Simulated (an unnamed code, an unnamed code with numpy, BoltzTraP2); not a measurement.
# TlNO2: band edges, effective masses and transport, part 3 of 4

Aim: where do the bands of TlNO2 have their extrema, how heavy are electrons and holes, and what Seebeck coefficient follows?

unnamed code; DFT PBEsol, scalar-relativistic, plane waves, PAW.

So far, gap on the ground-state mesh (eV): step 2 (a first look on a coarse mesh) 1.71; step 3 (rough relaxation) 1.11; step 4 (relaxation) 1.00; step 5 (tight relaxation) 1.00; step 7 (effective masses) 1.00.

## 8. Transport from the interpolated bands

Boltzmann transport with one relaxation time: doping only moves the chemical potential, and τ drops out of the Seebeck and Hall coefficients.

This step: DFT PBEsol, scalar-relativistic, plane waves, PAW (unnamed code with numpy post-processing).

This step gave:

| Item | Value |
| --- | --- |
| hole density-of-states mass at 300 K | 3.07 m_e, all valleys |
| electron density-of-states mass at 300 K | 1.33 m_e, all valleys; rough where light |
| gap used | 1.001 eV |

Rigid bands, constant relaxation time; rows that the mesh does not resolve are left out. Transport, by row, the first 40 of 46 rows:

```
T (K)  doping (cm^-3, + holes)  mu - E_VBM (eV)  S x (uV/K)  S y (uV/K)  S z (uV/K)  sigma/tau x (1/(Ω m s))  sigma/tau y (1/(Ω m s))  sigma/tau z (1/(Ω m s))  kappa_e/tau x (W/(m K s))  kappa_e/tau y (W/(m K s))  kappa_e/tau z (W/(m K s))  S² sigma/tau x (W/(m K² s))  S² sigma/tau y (W/(m K² s))  S² sigma/tau z (W/(m K² s))  R_H, B along z (cm³/C)  Lorenz number (1e-8 V²/K²)  conductivity mass (m_e)  minority/majority carriers  mean S with tau ~ 1/DOS (uV/K)
  300                 -1.00e21             1.28       -35.1       -39.3         -37                  2.01e19                  2.64e19                  3.33e19                    1.43e14                    1.87e14                    2.36e14                      2.47e10                      4.08e10                      4.56e10                -0.00623                        2.36                     1.06                    4.30e-23                           -17.7
  300                 -3.00e20            1.122       -77.9         -85       -81.8                  6.59e18                  8.75e18                  1.14e19                    4.32e13                    5.72e13                    7.42e13                      4.00e10                      6.33e10                      7.64e10                 -0.0208                        2.17                    0.947                    6.40e-20                           -53.1
  300                 -3.00e19            1.001      -236.6      -246.6      -242.7                  6.83e17                  9.07e17                  1.21e18                    3.78e12                    5.01e12                    6.60e12                      3.82e10                      5.52e10                      7.10e10                  -0.208                        1.83                    0.907                    6.80e-17                          -199.8
  300                 -1.00e19           0.9681      -327.7      -338.1        -334                  2.28e17                  3.03e17                  4.04e17                    1.24e12                    1.63e12                    2.15e12                      2.45e10                      3.47e10                      4.50e10                  -0.624                        1.79                    0.903                    7.30e-16                          -289.2
  300                 -3.00e18           0.9353      -430.2      -440.7      -436.5                  6.86e16                  9.11e16                  1.21e17                    3.68e11                    4.86e11                    6.41e11                      1.27e10                      1.77e10                      2.31e10                   -2.08                        1.77                    0.902                    8.70e-15                            -391
  300                 -1.00e18           0.9064      -524.5        -535      -530.9                  2.29e16                  3.04e16                  4.05e16                    1.22e11                    1.62e11                    2.13e11                       6.30e9                       8.70e9                      1.14e10                   -6.23                        1.77                    0.902                    8.00e-14                          -485.1
  300                 -1.00e17           0.8467      -722.7      -733.3      -729.1                  2.29e15                  3.04e15                  4.05e15                    1.22e10                    1.61e10                    2.13e10                       1.20e9                       1.63e9                       2.15e9                   -62.3                        1.77                    0.902                    8.10e-12                          -683.3
  300                  1.00e17           0.1863       828.3       819.5       816.2                  6.09e14                  3.35e15                  4.61e15                     3.45e9                    1.64e10                    2.26e10                       4.18e8                       2.25e9                       3.07e9                    61.8                        1.65                    0.987                    8.10e-12                           785.6
  300                  1.00e18           0.1267       629.9         621       617.8                  6.09e15                  3.35e16                  4.61e16                    3.46e10                    1.64e11                    2.27e11                       2.42e9                      1.29e10                      1.76e10                    6.18                        1.65                    0.987                    8.00e-14                           587.2
  300                  3.00e18           0.0981       535.3       526.4       523.2                  1.83e16                  1.00e17                  1.38e17                    1.04e11                    4.93e11                    6.80e11                       5.24e9                      2.78e10                      3.78e10                    2.06                        1.66                    0.987                    8.90e-15                           492.6
  300                  1.00e19           0.0664       431.8       422.6       419.5                  6.11e16                  3.35e17                  4.61e17                    3.48e11                    1.65e12                    2.28e12                      1.14e10                      5.98e10                      8.11e10                   0.618                        1.66                    0.987                    7.80e-16                           389.1
  300                  3.00e19           0.0364       337.8         328       325.1                  1.84e17                  1.00e18                  1.38e18                    1.06e12                    5.02e12                    6.92e12                      2.10e10                      1.08e11                      1.46e11                   0.206                        1.69                    0.988                    8.10e-17                           295.2
  300                  1.00e20         -7.00e-4       236.7       224.9       222.6                  6.27e17                  3.33e18                  4.57e18                    3.71e12                    1.74e13                    2.40e13                      3.51e10                      1.68e11                      2.27e11                  0.0617                        1.76                    0.991                    5.80e-18                           194.4
  300                  1.00e21          -0.1366        80.5          52          56                  7.46e18                  3.05e19                  4.19e19                    5.29e13                    2.09e14                    2.89e14                      4.84e10                      8.24e10                      1.31e11                 0.00613                         2.3                     1.06                    3.00e-21                              35
  600                 -1.00e21            1.272       -69.4         -75       -70.5                  1.97e19                  2.58e19                  3.24e19                    2.62e14                    3.31e14                    4.13e14                      9.49e10                      1.45e11                      1.61e11                -0.00625                        2.15                     1.08                    6.80e-12                           -36.1
  600                 -3.00e20            1.105      -137.1      -146.9      -141.9                  6.41e18                  8.49e18                  1.10e19                    7.59e13                    9.80e13                    1.25e14                      1.21e11                      1.83e11                      2.21e11                 -0.0208                        1.93                     0.98                    5.70e-10                           -99.9
  600                 -1.00e20            1.015      -219.2      -230.7      -225.5                  2.19e18                  2.90e18                  3.79e18                    2.41e13                    3.13e13                    4.02e13                      1.05e11                      1.54e11                      1.93e11                 -0.0625                         1.8                    0.952                     9.80e-9                          -179.2
  600                 -3.00e19           0.9403      -318.4      -330.5      -325.2                  6.62e17                  8.78e17                  1.15e18                    7.07e12                    9.19e12                    1.18e13                      6.71e10                      9.59e10                      1.22e11                  -0.208                        1.74                    0.943                     1.40e-7                          -276.8
  600                 -1.00e19             0.88      -411.7        -424      -418.6                  2.21e17                  2.93e17                  3.85e17                    2.34e12                    3.04e12                    3.92e12                      3.75e10                      5.27e10                      6.74e10                  -0.625                        1.72                     0.94                     1.30e-6                          -369.6
  600                 -3.00e18           0.8166        -515      -527.3        -522                  6.64e16                  8.81e16                  1.16e17                    7.01e11                    9.13e11                    1.18e12                      1.76e10                      2.45e10                      3.15e10                   -2.08                        1.72                    0.939                     1.50e-5                          -472.7
  600                 -1.00e18           0.7594      -609.5      -621.7      -616.3                  2.21e16                  2.94e16                  3.85e16                    2.36e11                    3.14e11                    4.06e11                       8.22e9                      1.14e10                      1.46e10                   -6.24                        1.77                    0.939                     1.40e-4                          -567.1
  600                 -1.00e17           0.6409        -798      -798.5      -789.7                  2.25e15                  3.02e15                  3.96e15                    4.83e10                    1.39e11                    1.89e11                       1.43e9                       1.93e9                       2.47e9                   -60.2                        6.78                    0.928                       0.013                          -755.8
  600                  1.00e17            0.418         828       833.8       842.9                  7.30e14                  3.24e15                  4.46e15                    8.48e10                    1.33e11                    1.78e11                       5.00e8                       2.26e9                       3.17e9                    54.5                        7.82                     1.02                       0.013                           773.6
  600                  1.00e18           0.2995       717.8       682.1       685.1                  6.91e15                  3.16e16                  4.35e16                    9.31e10                    3.29e11                    4.58e11                       3.56e9                      1.47e10                      2.04e10                    6.09                        1.79                     1.03                     1.40e-4                           655.1
  600                  3.00e18           0.2426         624       587.9       590.8                  2.07e16                  9.48e16                  1.30e17                    2.58e11                    9.61e11                    1.34e12                       8.07e9                      3.28e10                      4.55e10                    2.03                        1.73                     1.03                     1.50e-5                           561.3
  600                  1.00e19           0.1799       520.5       484.2       487.2                  6.91e16                  3.16e17                  4.34e17                    8.53e11                    3.20e12                    4.45e12                      1.87e10                      7.41e10                      1.03e11                    0.61                        1.73                     1.03                     1.40e-6                           457.7
  600                  3.00e19           0.1218       426.2       389.6       392.7                  2.08e17                  9.46e17                  1.30e18                    2.57e12                    9.62e12                    1.34e13                      3.78e10                      1.44e11                      2.01e11                   0.203                        1.74                     1.03                     1.50e-7                           363.4
  600                  1.00e20            0.055       323.9       286.1       289.6                  7.00e17                  3.14e18                  4.31e18                    8.73e12                    3.24e13                    4.52e13                      7.34e10                      2.57e11                      3.62e11                  0.0609                        1.77                     1.04                     1.20e-8                           260.9
  600                  3.00e20          -0.0147       233.5       192.5       197.3                  2.16e18                  9.26e18                  1.27e19                    2.75e13                    9.99e13                    1.39e14                      1.18e11                      3.43e11                      4.96e11                  0.0203                        1.84                     1.05                     1.10e-9                           170.1
  600                  1.00e21          -0.1197       145.7        95.1       103.7                  7.69e18                  2.91e19                  4.02e19                    1.01e14                    3.42e14                    4.77e14                      1.63e11                      2.63e11                      4.32e11                 0.00606                        1.99                      1.1                    4.10e-11                            84.2
  900                 -1.00e21            1.256      -100.8      -104.9         -99                  1.92e19                  2.47e19                  3.09e19                    3.64e14                    4.18e14                    5.15e14                      1.95e11                      2.71e11                      3.02e11                 -0.0063                        1.93                     1.13                     5.30e-8                           -54.7
  900                 -3.00e20            1.076      -180.2      -189.7      -183.5                  6.19e18                  8.13e18                  1.04e19                    1.05e14                    1.27e14                    1.60e14                      2.01e11                      2.93e11                      3.50e11                 -0.0209                        1.76                     1.03                     1.80e-6                          -134.7
  900                 -1.00e20           0.9629      -267.3      -278.4      -271.9                  2.11e18                  2.78e18                  3.58e18                    3.42e13                    4.19e13                    5.28e13                      1.51e11                      2.15e11                      2.65e11                 -0.0627                        1.69                    0.998                     2.30e-5                          -220.9
  900                 -3.00e19           0.8597      -368.1      -379.7      -373.1                  6.37e17                  8.41e17                  1.09e18                    1.03e13                    1.30e13                    1.64e13                      8.64e10                      1.21e11                      1.51e11                  -0.209                        1.72                    0.989                     2.90e-4                          -321.3
  900                 -1.00e19           0.7719      -460.5        -471      -463.9                  2.14e17                  2.82e17                  3.66e17                    3.81e12                    5.80e12                    7.51e12                      4.53e10                      6.26e10                      7.86e10                  -0.623                        2.21                    0.984                      0.0027                          -413.7
  900                 -3.00e18           0.6796      -547.4      -545.2      -532.4                  6.65e16                  8.95e16                  1.16e17                    2.48e12                    6.55e12                    8.89e12                      1.99e10                      2.66e10                      3.29e10                   -1.93                        7.31                     0.96                       0.029                          -502.6
  900                 -1.00e18           0.6078      -548.2      -488.8      -450.4                  2.78e16                  4.12e16                  5.40e16                    3.85e12                    1.18e13                    1.62e13                       8.37e9                       9.85e9                      1.10e10                   -3.76                        28.8                        -                        0.19                          -514.5
  900                 -1.00e17           0.5497      -361.8      -218.4      -139.7                  1.60e16                  3.06e16                  4.08e16                    6.18e12                    1.53e13                    2.07e13                       2.09e9                       1.46e9                       7.97e8                   -3.19                        53.6                        -                        0.83                          -358.1
  900                  1.00e17           0.5351      -267.4      -115.3         -31                  1.46e16                  3.07e16                  4.12e16                    6.71e12                    1.51e13                    2.05e13                       1.04e9                       4.08e8                     39500000                   -2.35                        54.3                        -                        0.83                            -275
  900                  1.00e18           0.4771       215.1       300.6       364.4                  1.40e16                  4.27e16                  5.84e16                    7.00e12                    1.13e13                    1.50e13                       6.49e8                       3.86e9                       7.75e9                    1.24                        32.2                        -                        0.19                           165.3
```

Mean of the diagonal. Seebeck coefficient against p-type doping:

```
p-type doping (cm^-3)  300 K (μV/K)  600 K (μV/K)  900 K (μV/K)
               1.0e17           821           835          -138
               1.0e18           623           695           293
               3.0e18           528           601           548
               1.0e19           425           497           531
               3.0e19           330           403           445
               1.0e20           228           300           342
               3.0e20             -           208           249
               1.0e21          62.8           115           151
```

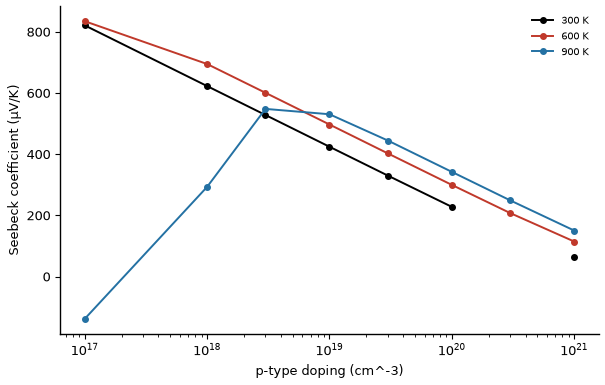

Seebeck coefficient, plotted against p-type doping.

The density of states has structure finer than the step of the table below, so its rows give means over 0.25 eV, whole bins alone (the curve runs from -1.5 to 2.5 eV). Peaks (eV: height): -1.480: 4.15, -0.860: 4.97, 1.940: 3.66, 2.420: 5.05.

Density of states against energy, zero at the valence-band maximum; means over each step:

```
energy (eV)  density of states (states/eV/cell)
      -1.25                               0.885
      -1.00                                2.32
      -0.75                                2.24
      -0.50                                1.21
      -0.25                                1.01
       0.00                               0.231
       0.25                                   0
       0.50                                   0
       0.75                                   0
       1.00                              0.0801
       1.25                               0.345
       1.50                               0.604
       1.75                                1.35
       2.00                                2.45
       2.25                                1.91
```

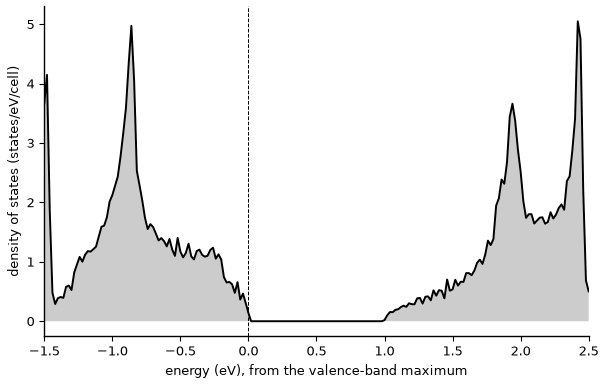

Density of states against energy.

The hot, lightly doped rows show conduction by both carriers. Its onset is set by the gap, which a semilocal level does not get right.

Settings: bands on 10×8×8 points, 1714 star functions (5 a point), sums on 50×40×40; no shift of the gap.

The thermal density-of-states mass of electrons, 1.3 mₑ, agrees with 1.4 mₑ from the curvature and the valley count.

Wall times in the study that this comes from, which may hold more runs than are used here (unnamed code, PBEsol, TlNO2, 4 atoms, cutoff 420 eV), all on 2 threads of AMD EPYC 9R45 (Zen 5), shared host:

| run | k-mesh | dense mesh | runs | wall time |
| --- | --- | --- | --- | --- |
| SCF | 6×4×4 | – | 1 | 1 s |
| cell relaxation | 6×6×4 | – | 1 | 23 s |
| cell relaxation | 8×6×6 | – | 2 | 60 to 70 s each |
| SCF, dense-mesh levels and bands, from a saved state | 8×6×6 | 10×8×8 | 1 | 7.1 s |
| SCF and states at listed k-points, from a saved state | 8×6×6 | – | 1 | 3.8 s |

(Continued in part 4 of 4.)

[Launcher and loader lines and one remark on files are left out of these logs.]

[Logs are printed without paths, hosts, clocks, repeated set-up lines and the standing remarks that a program may print on its own settings, such as how far it seeks lower states.]

[Hosts, paths, dates, database ids (printed as entryN), source tags and the programs' standing remarks are cut or masked in the printed files.]
